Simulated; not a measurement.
# EuGaCu (C2/m): a vacancy on Ga, part 2 of 2

Aim: put a vacancy on Ga into a supercell of EuGaCu (C2/m) with 24 atoms, relax the atoms and find what it costs and how the neighbours respond.

DFT PBEsol, scalar-relativistic, plane waves, PAW.

### Step 3. Charge 0, atoms relaxed

The input, input.yaml:

```yaml
crystal:
  lattice:
    - [4.9676174937, -4.4070260992, 5.2613712152]
    - [-4.9676174937, -4.4070260992, -5.2613712152]
    - [5.0237066703, 4.4070260992, -5.3716507396]
  atoms:
    - { symbol: Cu, position: [0.5482462306, 0.6130090319, 0.6612552625] }
    - { symbol: Cu, position: [0.3051808837, 0.8716150673, 0.1671007261] }
    - { symbol: Cu, position: [0.7918398103, 0.3586120417, 0.1579353514] }
    - { symbol: Cu, position: [0.0482462306, 0.1130090319, 0.6612552625] }
    - { symbol: Cu, position: [0.4517537694, 0.3869909681, 0.3387447375] }
    - { symbol: Cu, position: [0.2017537694, 0.6369909681, 0.8387447375] }
    - { symbol: Cu, position: [0.7017537694, 0.1369909681, 0.8387447375] }
    - { symbol: Cu, position: [0.9560398854, 0.8864431524, 0.339353446] }
    - { symbol: Eu, position: [0.1515125802, 0.4057180143, 0.0572305945], spin: 7.31 }
    - { symbol: Eu, position: [0.9015125802, 0.6557180143, 0.5572305945], spin: 7.31 }
    - { symbol: Eu, position: [0.4015125802, 0.1557180143, 0.5572305945], spin: 7.31 }
    - { symbol: Eu, position: [0.6515125802, 0.9057180143, 0.0572305945], spin: 7.31 }
    - { symbol: Eu, position: [0.8484874198, 0.5942819857, 0.9427694055], spin: 7.31 }
    - { symbol: Eu, position: [0.5984874198, 0.8442819857, 0.4427694055], spin: 7.31 }
    - { symbol: Eu, position: [0.0984874198, 0.3442819857, 0.4427694055], spin: 7.31 }
    - { symbol: Eu, position: [0.3484874198, 0.0942819857, 0.9427694055], spin: 7.31 }
    - { symbol: Ga, position: [0.8799102869, 0.9504571236, 0.8303674106] }
    - { symbol: Ga, position: [0.3799102869, 0.4504571236, 0.8303674106] }
    - { symbol: Ga, position: [0.6299102869, 0.2004571236, 0.3303674106] }
    - { symbol: Ga, position: [0.8700897131, 0.2995428764, 0.6696325894] }
    - { symbol: Ga, position: [0.6200897131, 0.5495428764, 0.1696325894] }
    - { symbol: Ga, position: [0.1200897131, 0.0495428764, 0.1696325894] }
    - { symbol: Ga, position: [0.3740604777, 0.799695787, 0.6702365418] }
basis:
  ecutwfc: 420
  xc_grid: 2
kpoints:
  mp_grid: { grid: [3, 3, 3], shift: [0.0, 0.0, 0.0] }
hamiltonian:
  xc: pbesol
scf:
  occupations: { method: gaussian, width: 0.05 }
  lower_state_search: "off"
output:
  forces: true
  stress: false
  eigenvalues: true
  populations: true
  write_density: true
  write_potential: true
  elf: true
  volumetric_format: npy
magnetization:
  spin_polarized: true
relax:
  adjacent_minimum: "off"
  f_tol: 0.03
  max_steps: 40
```

Command:

```sh
dft run input.yaml --threads 8 --pin off --max-ram 14336MiB --backend cpu --events-out ev --progress --plain --runs-dir out
```

What it wrote, shortened:

```text
Warning: RAYON_NUM_THREADS=8 ignored (pool sized by the plan → 8); use --threads N
Eu: projections on atomic orbitals take those of the free atom [Kr 4d10] 4f7 5s2 5p6 5d0 6s2, of charge +0.00 (hamiltonian.pseudopotentials.projection_atoms); the dataset's partial waves leave at most 1.0e-3 of an orbital's norm unspanned inside its sphere
[...]
Pseudopotentials: kind: paw
Pseudopotential: Cu, paw, valence charge 19, recommended cutoff 420 eV (normal), Cu.paw
Pseudopotential: Eu, paw, valence charge 17, recommended cutoff 420 eV (normal), Eu.paw
Pseudopotential: Ga, paw, valence charge 13, recommended cutoff 420 eV (normal), Ga.paw
Functional definition: PBEsol
[...]
Crystal: 23 atoms, lattice volume = 468.166 Å³
Basis set: ecut = 420 eV, 9165 PW (Γ), exchange–correlation on 120×120×120 points (8 copies of the dense FFT grid, shifted against one another)
[...]
Symmetry: 1 space group operations
Space group: P1 (ITA 1), of the structure as read, at distance tolerance 7.8e-5 Å
Magnetic group: BNS 1.1 (UNI 1), of the structure as read, at distance tolerance 7.8e-5 Å
k-points: 14 of 27 (time reversal used)
[...]
Starting moments: Σ|m| = 58.48 μB on 8 of 23 sites
[...]
SCF iter   1: F=—  HF=-148245.794093 eV  |F-HF|=—  |Δ(HF+E_count)|=         —  Δρ=3.15e-1 (↑3.15e-1 ↓2.50e-1)  dr2=5.30e2  dr2_m=2.06e2  M=60.992 μB ∫|m|=63.103 μB  β_m=1.00  ethr=3.10e-3  ⟨swp⟩=4.9  Hψ=22620  notcnv=0  defer=304
[...]
spin=Collinear: Kerker preconditioning applied to the charge; magnetization (m = ρ↑ − ρ↓) channel mixes plain (no charge-response kernel on spin).
[...]
spin-set hold released at iteration 11 (site moments contracting): the magnetisation degrees of freedom join the quasi-Newton model from the next iteration; the mixer history was flushed
[...]
SCF iter  36: F=—  HF=-148235.471970 eV  |F-HF|=—  |Δ(HF+E_count)|=   1.27e-6  Δρ=1.09e-4 (↑1.09e-4 ↓3.66e-5)  dr2=1.34e-4  dr2_m=1.28e-5  M=55.761 μB ∫|m|=56.133 μB  β_m=0.29  ethr=3.32e-8  ⟨swp⟩=1.3  Hψ=6344  notcnv=0  defer=1084
```

### Step 4. More of the same log: V_Ga, charge +0, atoms relaxed at the host's cell

Output, continued:

```text
SCF iter  37: F=—  HF=-148235.471969 eV  |F-HF|=—  |Δ(HF+E_count)|=   6.08e-7  Δρ=1.86e-4 (↑1.86e-4 ↓2.68e-5)  dr2=2.21e-4  dr2_m=3.79e-5  M=55.762 μB ∫|m|=56.134 μB  β_m=0.24  ethr=3.32e-8  ⟨swp⟩=1.9  Hψ=6992  notcnv=0  defer=1084
SCF iter  38: F=—  HF=-148235.471963 eV  |F-HF|=—  |Δ(HF+E_count)|=   6.37e-6  Δρ=9.23e-5 (↑9.23e-5 ↓2.36e-5)  dr2=7.60e-5  dr2_m=9.80e-6  M=55.763 μB ∫|m|=56.136 μB  β_m=0.20  ethr=3.32e-8  ⟨swp⟩=1.8  Hψ=7105  notcnv=0  defer=1084
SCF iter  39: F=—  HF=-148235.471957 eV  |F-HF|=—  |Δ(HF+E_count)|=   6.09e-6  Δρ=5.80e-5 (↑5.80e-5 ↓1.60e-5)  dr2=3.31e-5  dr2_m=3.25e-6  M=55.760 μB ∫|m|=56.133 μB  β_m=0.21  ethr=2.01e-8  ⟨swp⟩=1.9  Hψ=7234  notcnv=0  defer=1084
SCF iter  40: F=—  HF=-148235.471956 eV  |F-HF|=—  |Δ(HF+E_count)|=   1.03e-6  Δρ=5.75e-5 (↑5.75e-5 ↓1.12e-5)  dr2=2.26e-5  dr2_m=3.18e-6  M=55.759 μB ∫|m|=56.132 μB  β_m=0.18  ethr=5.94e-9  ⟨swp⟩=18.9  Hψ=73206  notcnv=0
SCF iter  41: F=-148235.471949 eV  HF=-148235.471955 eV  |F-HF|=5.47e-6  |Δ(HF+E_count)|=   1.06e-6  Δρ=2.42e-5 (↑2.42e-5 ↓1.08e-5)  dr2=8.29e-6  dr2_m=4.89e-7  M=55.760 μB ∫|m|=56.133 μB  ethr=5.94e-9  ⟨swp⟩=10.9  Hψ=52211  notcnv=0
SCF 1 converged in 41 iterations: F = -148235.471949 eV  dr2 = 8.29e-6
relax step   1: F+E_penalty+E_count = -148235.47194942 eV  Δ(F+E_penalty+E_count) = +0.000e0 eV  max|allowed force component| = 4.035e-1 eV/Å  Δτ_max = 0.0000 Å  (41 SCF iters, dr2 threshold 2.25e-5 eV, accepted)
[... 28 lines left out ...]
relax step   2: F+E_penalty+E_count = -148235.63481759 eV  Δ(F+E_penalty+E_count) = -1.629e-1 eV  max|allowed force component| = 2.217e-1 eV/Å  Δτ_max = 0.1680 Å  (21 SCF iters, dr2 threshold 1.02e-5 eV, accepted)
[... 24 lines left out ...]
relax step   3: F+E_penalty+E_count = -148235.61799402 eV  Δ(F+E_penalty+E_count) = +1.682e-2 eV  max|allowed force component| = 1.641e-1 eV/Å  Δτ_max = 0.1156 Å  (21 SCF iters, dr2 threshold 3.07e-6 eV, rejected (line search))
[... 28 lines left out ...]
relax step   4: F+E_penalty+E_count = -148235.66177686 eV  Δ(F+E_penalty+E_count) = -2.696e-2 eV  max|allowed force component| = 8.650e-2 eV/Å  Δτ_max = 0.0574 Å  (25 SCF iters, accepted)
[... 18 lines left out ...]
relax step   5: F+E_penalty+E_count = -148235.66712503 eV  Δ(F+E_penalty+E_count) = -5.348e-3 eV  max|allowed force component| = 1.391e-2 eV/Å  Δτ_max = 0.0423 Å  (15 SCF iters, dr2 threshold 1.14e-6 eV, accepted)
[... 11 lines left out ...]
relax step   6: F+E_penalty+E_count = -148235.66712543 eV  Δ(F+E_penalty+E_count) = -3.955e-7 eV  max|allowed force component| = 1.411e-2 eV/Å  Δτ_max = 0.0000 Å  (7 SCF iters, accepted)
SCF converged after 7 iterations
Magnetization: 55.8387 μB (217.4193 up, 161.5807 down)
Absolute magnetization: 56.1884 μB (∫|ρ↑−ρ↓|, with the PAW one-centre terms)
Spin contamination: 0.3360 ħ² per cell (⟨S²⟩ above its minimum at these occupations)
Per-site moments (μB) at R_I (Å): [(6.082856550024756e-5, 1.0471908318666554), (-0.0010151478264493392, 1.0367789354884187), (-0.0010165520086892058, 1.0366868827939633), (-0.005181728274855213, 1.0359758564100108), (-0.00365967025569945, 1.0471908318666554), (-0.003139796183474247, 1.0359281372292988), (-0.003120842677864745, 1.0360095200488857), (-0.004991575814503063, 1.0482837504885072), (6.674938383689009, 1.2226391456203098), (6.674190833021478, 1.2271952576502174), (6.674139566462961, 1.2272420576205225), (6.597595278713317, 1.1559638975374649), (6.6674126231357755, 1.2288302678809955), (6.6579161692523785, 1.2333913194023247), (6.657893511470448, 1.2333051767142011), (6.622933423007128, 1.1784554911710974), (0.00124616144688882, 1.0361596369805315), (0.0012398908030746135, 1.0359758564100108), (0.005130207545717308, 1.0366868827939633), (0.0009115753601760631, 1.0359281372292988), (-0.0026642723998278163, 1.0490679703046168), (-0.0026378768600527186, 1.0491081466171068), (0.011569625583205533, 1.0467862071139413)]
Free energy (F): -148235.667125 eV
Harris-Foulkes:  -148235.667125 eV  (|F-HF|=5.41e-8)
Internal energy: -148235.639388 eV  (E = F + TS)
E sigma→0 (E₀):  -148235.653256 eV
Entropy (-TS):   -0.027738 eV (-1.206 meV/atom)
Fermi energy:    12.597900 eV
--- Per-component energies (eV) ---
  E_band       = -3341.010810
  E_kinetic    = 6079.259657
  E_local      = -67952.540177  (includes V_loc(G=0)·N_el)
  E_nonlocal   = 9808.584517
  E_hartree    = 29933.263080
  E_xc         = -2627.770828
  E_vxc        = -2984.698709  (∫ρ·V_xc dr)
  E_paw        = -76884.962772  (= ΣΔE_a)
  E_vpaw       = -8158.131979  (= ΣTr[D̂ρ^β])
  E_aug_tail   = 0.001179  (compensation charges beyond the density's cutoff)
  E_ewald      = -46603.859154
  E_core_change = 12.385111  (= ΣΔE_core)
  E_smearing   = -0.027738  (= −TS)
  E_closure    = -0.000000  (closes the sum)
  Σ components = -148235.667125   (vs F -148235.667125, Δ=0.00e0)
--- Forces (eV/Å), atoms counted from 1 ---
  atom   1  Cu     0.00159804    -0.00068492     0.00372180
  atom   2  Cu     0.00263122     0.00046610    -0.00057052
  atom   3  Cu     0.00280280    -0.00139046    -0.00157777
  atom   4  Cu    -0.00215740     0.00047654     0.00523391
  atom   5  Cu     0.00192295     0.00104165     0.00252388
  atom   6  Cu     0.00566289     0.00246122    -0.00334243
  atom   7  Cu     0.00341555    -0.00232390    -0.00192388
  atom   8  Cu     0.01410599     0.00055436    -0.01024047
  atom   9  Eu    -0.00497404    -0.00128438     0.00309231
  atom  10  Eu    -0.00068801    -0.00309698     0.00127557
  atom  11  Eu    -0.00158567     0.00336366     0.00069524
  atom  12  Eu    -0.01356120     0.00013613    -0.00957446
  atom  13  Eu    -0.00140536    -0.00049354     0.00342264
  atom  14  Eu    -0.00126635    -0.00297826    -0.00104048
  atom  15  Eu    -0.00025827     0.00292945     0.00044856
  atom  16  Eu    -0.00050858    -0.00143524    -0.00539736
  atom  17  Ga     0.00067443     0.00317994    -0.00173914
  atom  18  Ga     0.00039067    -0.00403606    -0.00253339
  atom  19  Ga     0.00312468     0.00009401     0.00160140
  atom  20  Ga    -0.00315540     0.00054393     0.00058159
  atom  21  Ga    -0.00130908     0.00051077     0.00438519
  atom  22  Ga    -0.00170273     0.00097735     0.00483704
  atom  23  Ga    -0.00379042     0.00098702     0.00611703
  max |Σ_I F_I| component: 3.33e-5 eV/Å
--- Band table (eV; the first three rows and the last of 28) ---
  k-point 0 ↑: bands = ["-99.9261", "-99.9123", "-99.8872", "-99.8868", "-99.8513", "-99.8003", "-99.7580", "-99.7578", "-57.4977", "-57.4754", "-57.4480", "-57.4354", "-57.4290", "-57.4286", "-57.4206", "-57.4204", "-57.4079", "-57.4051", "-57.3704", "-57.3643", "-57.3639", "-57.3603", "-57.3426", "-57.3333", "-57.3235", "-57.3089", "-57.3087", "-57.2897", "-57.2895", "-57.2802", "-57.2392", "-57.2389", "-28.5632", "-28.5517", "-28.5512", "-28.5108", "-28.5091", "-28.5078", "-28.5048", "-28.4742", "-7.5706", "-7.5578", "-7.5327", "-7.5112", "-7.5076", "-7.4840", "-7.4697", "-7.4297", "-7.3444", "-7.3358", "-7.3275", "-7.2943", "-7.2781", "-7.2505", "-7.2185", "-7.2108", "-7.2048", "-7.1964", "-7.1907", "-7.1704", "-7.1642", "-7.1256", "-7.1240", "-7.0694", "-1.9850", "-1.9350", "-1.9332", "-1.8983", "-1.8869", "-1.8586", "-1.8574", "-1.8527", "-1.8470", "-1.8454", "-1.8314", "-1.8305", "-1.8213", "-1.8208", "-1.8115", "-1.8084", "-1.8047", "-1.8021", "-1.8014", "-1.7896", "-1.7853", "-1.7803", "-1.7528", "-1.7470", "-1.7352", "-1.7267", "-1.7203", "-1.7192", "-1.7035", "-1.6979", "-1.6957", "-1.6950", "-1.6944", "-1.6595", "-1.6560", "3.9501", "5.5214", "5.5501", "5.8624", "6.3325", "6.7523", "6.9276", "8.3558", "8.4070", "8.4330", "8.4558", "8.6738", "9.0046", "9.0661", "9.0803", "9.1402", "9.1841", "9.2435", "9.2604", "9.2980", "9.3067", "9.3385", "9.3448", "9.3589", "9.4034", "9.4139", "9.4580", "9.4743", "9.4885", "9.5020", "9.5142", "9.5187", "9.5317", "9.5444", "9.5749", "9.5855", "9.5970", "9.6248", "9.6410", "9.6703", "9.7491", "9.7509", "9.8483", "9.8648", "9.9732", "9.9988", "10.0212", "10.0504", "10.0528", "10.0936", "10.1133", "10.1620", "10.1663", "10.1997", "11.1065", "11.3745", "11.4198", "11.5463", "11.6817", "11.7729", "11.8751", "11.8879", "11.9852", "12.0201", "12.0891", "12.0910", "12.1011", "12.1050", "12.1051", "12.1361", "12.1663", "12.1664", "12.1778", "12.1841", "12.1875", "12.1932", "12.1989", "12.2021", "12.2162", "12.2193", "12.2279", "12.2294", "12.2324", "12.2461", "12.2560", "12.2611", "12.2647", "12.2648", "12.2734", "12.2762", "12.2820", "12.2829", "12.2895", "12.2931", "12.2943", "12.2947", "12.2976", "12.3030", "12.3048", "12.3053", "12.3085", "12.3132", "12.3149", "12.3217", "12.3231", "12.3270", "12.3341", "12.3391", "12.3420", "12.3458", "12.3460", "12.3581", "12.3831", "12.3938", "12.4073", "12.4369", "12.5309", "12.5381", "12.6870", "12.7596", "12.8347", "12.8405", "12.8732", "12.9511", "13.3610", "13.5344", "13.9041", "13.9710", "14.0579", "14.1189", "14.2485", "14.5546", "14.6107", "14.6575", "14.8412", "14.9590", "15.2980", "15.5941", "15.6577", "15.7977", "15.8375", "15.9881", "16.1035", "16.1901", "16.2799", "16.3909", "16.4908", "16.5456", "16.5671", "16.6261", "16.7976", "16.8359", "16.9830", "17.0546", "17.0882", "17.2596", "17.2812", "17.4510", "17.5987", "17.7071", "17.9331", "18.1502", "18.2992", "18.5938"]
[... 3 lines left out ...]
--- Relaxed structure (6 steps of the walk, 5 accepted, 0 SCFs on fresh bases) ---
  F+E_penalty+E_count = -148235.66712543 eV   max|allowed force component| = 1.411e-2 eV/Å
  atoms:
    - { symbol: Cu, position: [0.5515366595813594, 0.6057657423275418, 0.6569714769180284] }
    - { symbol: Cu, position: [0.3034816361758682, 0.8732096492871213, 0.1532924491879409] }
    - { symbol: Cu, position: [0.7803325082925706, 0.3500836121794949, 0.1532200689281427] }
    - { symbol: Cu, position: [0.049058160878363254, 0.11390218911084987, 0.6625596102167299] }
    - { symbol: Cu, position: [0.4565230393530661, 0.38589411220589165, 0.3419407637697064] }
    - { symbol: Cu, position: [0.20290397833638027, 0.6367421371481635, 0.8421420692987217] }
    - { symbol: Cu, position: [0.7058647989148271, 0.13968414725884956, 0.8422467890631157] }
    - { symbol: Cu, position: [0.9359751778309212, 0.9016016510222817, 0.33711277202012446] }
    - { symbol: Eu, position: [0.15185602968105305, 0.4141443454373713, 0.06564600561512275] }
    - { symbol: Eu, position: [0.9174270699540588, 0.6606466256791209, 0.5446436199136844] }
    - { symbol: Eu, position: [0.38447173635464327, 0.12765365868265996, 0.544694674186861] }
    - { symbol: Eu, position: [0.6554265083029365, 0.9070463769969415, 0.06211750271466335] }
    - { symbol: Eu, position: [0.849714628547373, 0.5971410035662598, 0.9464621983146506] }
    - { symbol: Eu, position: [0.5972059252696889, 0.8444701857606326, 0.44391105952271703] }
    - { symbol: Eu, position: [0.09980080800964482, 0.34717540651789214, 0.4439403502184154] }
    - { symbol: Eu, position: [0.34909234844947334, 0.09688659118132187, 0.9457499463989936] }
    - { symbol: Ga, position: [0.8810635803875484, 0.9492413169897735, 0.8281698490801129] }
    - { symbol: Ga, position: [0.37929757779751083, 0.44742612473020804, 0.8281617026388435] }
    - { symbol: Ga, position: [0.6363745103220734, 0.20471977030417313, 0.3407276371033045] }
    - { symbol: Ga, position: [0.8730706385455608, 0.30283267995379426, 0.6755227794277906] }
    - { symbol: Ga, position: [0.6174654255319333, 0.5511026046218852, 0.16857729731055096] }
    - { symbol: Ga, position: [0.11792068876923555, 0.05159424818323389, 0.1686466093967574] }
    - { symbol: Ga, position: [0.38301139121390937, 0.7943928373545385, 0.676913571555023] }
--- Löwdin populations: 23 sites ---
  site symbol       q [e]    m [muB]
     0     Cu     18.3655    -0.0117
     1     Cu     18.4443    -0.0191
     2     Cu     18.4442    -0.0191
     3     Cu     18.3502    -0.0191
     4     Cu     18.3610    -0.0150
     5     Cu     18.3537    -0.0181
     6     Cu     18.3537    -0.0181
     7     Cu     18.3964    -0.0180
     8     Eu     17.1127     7.0024
     9     Eu     17.0607     6.9841
    10     Eu     17.0606     6.9840
    11     Eu     17.1701     6.9444
    12     Eu     17.0565     7.0029
    13     Eu     17.1547     6.9630
    14     Eu     17.1546     6.9630
    15     Eu     17.1571     6.9629
    16     Ga     13.4136     0.0152
    17     Ga     13.4138     0.0152
    18     Ga     13.4333     0.0211
    19     Ga     13.4423     0.0098
    20     Ga     13.4790    -0.0072
    21     Ga     13.4790    -0.0071
    22     Ga     13.4899     0.0446
  spilling = 0.002251 (of n_electrons = 379.000000)
```

It took 20 min on 8 threads of Arm Neoverse V2, shared host; peak memory 6.1 GiB.

Relaxation path:

```csv
step,energy from step 1 (eV/cell),largest force component (eV/Å)
1,0.0000,0.4035
2,-0.1629,0.2217
3x,-0.1460,0.1641
4,-0.1898,0.0865
5,-0.1952,0.0139
6,-0.1952,0.0141
```

Step 1 is the start. Step 6 solves the same geometry again. 1 step was tried and not accepted (3; marked x where the table lists them).

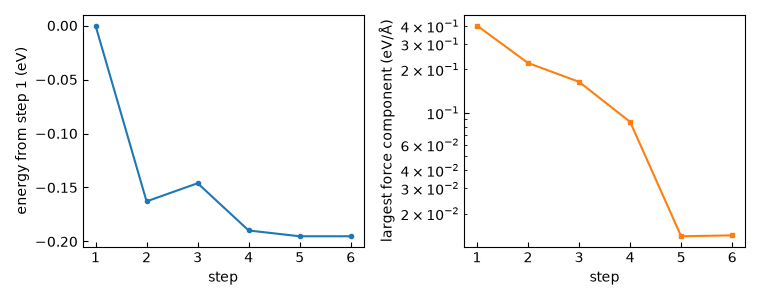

Energy and largest force along the relaxation.

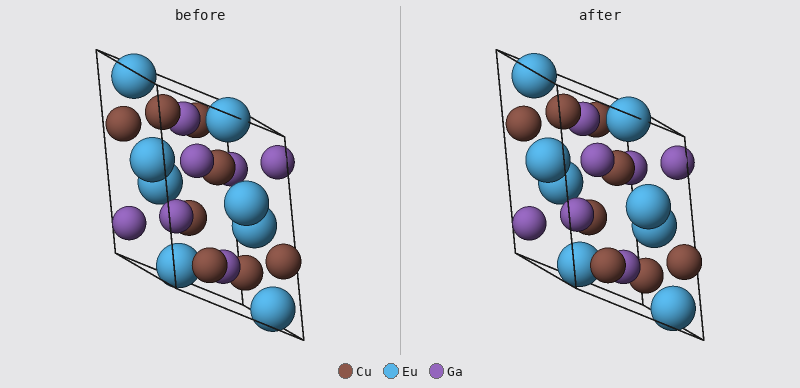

The structure before (left) and after (right), drawn at the same scale. Each atom of the cell is drawn once.

Largest move: Cu8, 0.25 Å.

Result: free energy -148235.667 eV, no gap on the mesh, cell moment 55.84 μB.

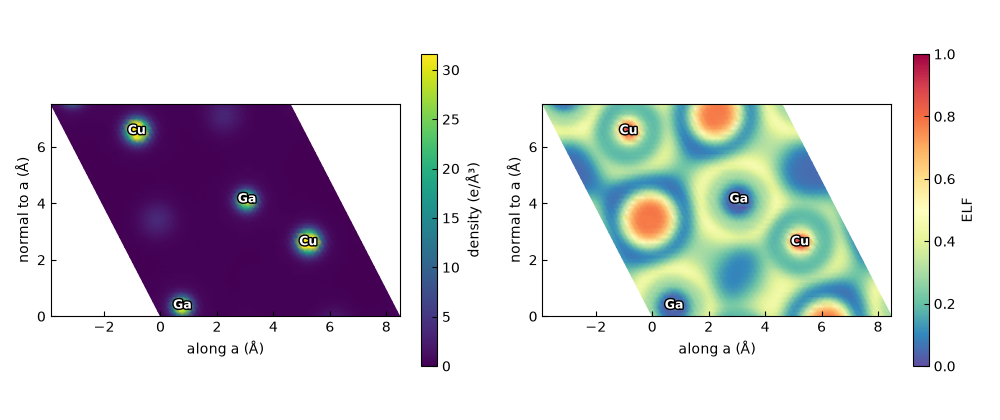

Density (left) and ELF (right) in a lattice plane of the grid's cell (edges 8.47 and 8.47 Å, at 0.153 of the third edge), which holds Cu and Ga. Only atoms in the plane are labelled; the density scale stops at 31.61 e/Å³. Both are smooth fields of the valence electrons: close to the nuclei they are not physical.

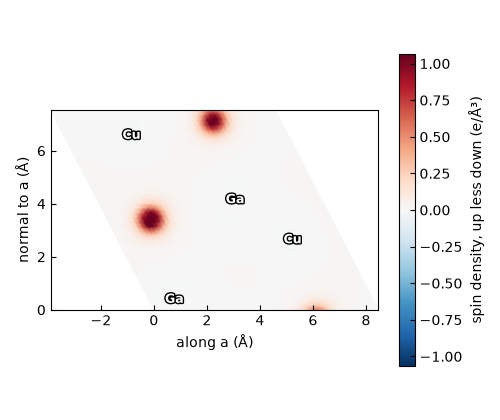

Spin density in a lattice plane of the grid's cell (edges 8.47 and 8.47 Å, at 0.153 of the third edge), which holds Cu and Ga.

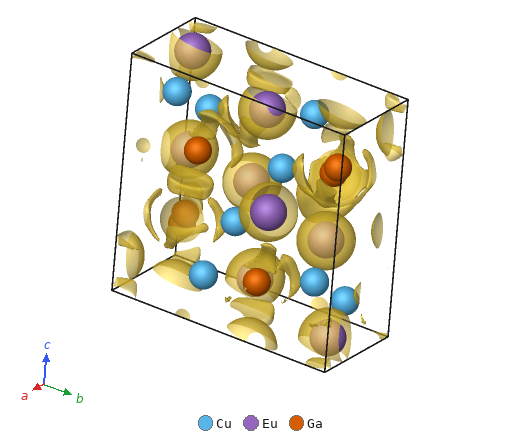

Surface of ELF = 0.47, drawn in one cell.

Maxima of ELF outside the ion cores: 0.60 beside Ga, off the lines to its neighbours, 1.6 Å from Ga; 0.53 between the atoms, 1.4 Å from Ga; 0.53 on the Ga–Ga line, 1.4 Å from Ga.

### Step 5. The neighbours

| state | neighbours of the first change | largest move from the ideal sites (Å) | cell moment (μB) | gap on the mesh (eV) |
| --- | --- | --- | --- | --- |
| ideal sites | 2 Cu at 2.53, 1 Ga at 2.64, 1 Cu at 2.64 Å |  | 55.64 |  |
| charge 0 | 2 Cu at 2.65, 1 Ga at 2.73, 1 Cu at 2.86 Å | 0.21 | 55.84 | none |

### Step 6. Results

This closing draws on all 2 parts.

| quantity | value |
| --- | --- |
| formation energy, neutral | 1.64 eV |
| largest move, neutral | 0.21 Å |

In words: With atoms taken from and given to the elements' standard states, the neutral defect costs 1.64 eV; that is one limit of the chemical potentials, and it holds no correction for gases. In the neutral cell the 4 nearest neighbours move out by 0.14 Å on average. A cell of 24 atoms is small: the defect feels its images, and no test of size was made. No Hubbard term acts on the 4f shell of Eu, so its valence, moment and levels hold for this functional alone. The electronic state reached may lie above the lowest one, which would shift these energies. Spin–orbit coupling is left out.
